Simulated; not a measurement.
# SrWO₄: p-type power factor against doping

Scheelite (SrWO₄), tetragonal, space group I4₁/a (No. 88); a = 5.391 Å and c = 11.893 Å, at 600 K. Bands from the unnamed code (r²SCAN, 8 × 8 × 8 k-points) were interpolated to a fine mesh. Transport follows from them with one relaxation time τ for all states and with bands that stay as they are when carriers are added. The cell is the measured one.

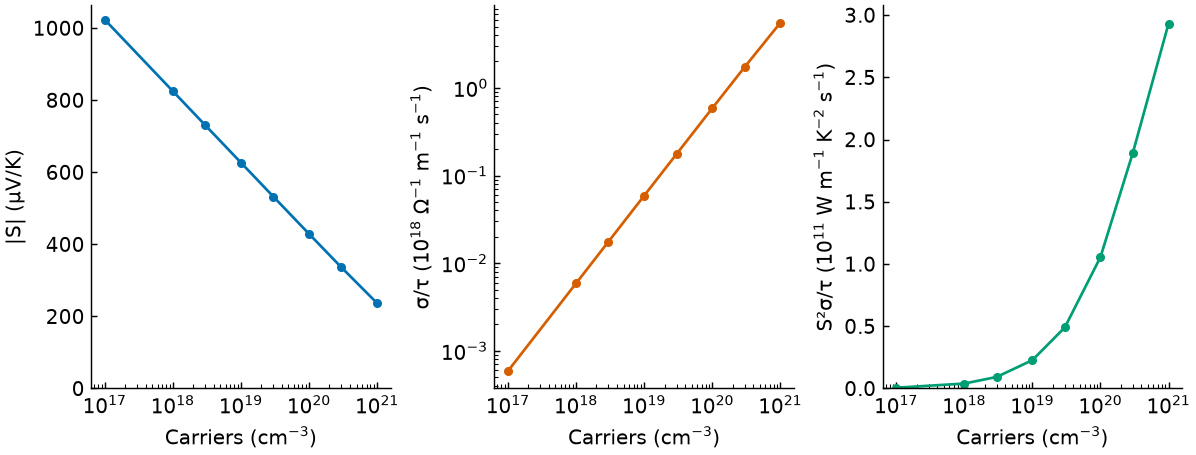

More holes conduct better but lower |S|; S²σ weighs the two. Here S²σ/τ still rises at 10²¹ cm⁻³, the heaviest doping shown, where |S| is 237 µV/K. To turn this into a power factor one needs τ, which these bands don't give: with τ = 10 fs it would be 29 µW cm⁻¹ K⁻². A crystal with so wide a gap can hardly be doped like this; the curves show what its bands alone would give. Holes in wide-gap oxides tend to be trapped, so they may not conduct in bands at all. The bands have no spin–orbit coupling, which in a crystal with W shifts and splits the band edges somewhat.

Values given without a source come from calculations.

Wall times in the study that this comes from, which may hold more runs than are used here (unnamed code, r2SCAN, SrWO4, 12 atoms, k-mesh 6×6×6, cutoff 500 eV), all on 4 threads of AMD EPYC (Zen 3), shared host:

| run | dense mesh | wall time |
| --- | --- | --- |
| SCF | – | 41 s |
| SCF, dense-mesh levels and bands, from a saved state | 8×8×8 | 86 s |
| SCF and states at listed k-points, from a saved state | – | 82 s |

Each time is that of one step. Some steps read the files of earlier runs, which need not all be listed here.
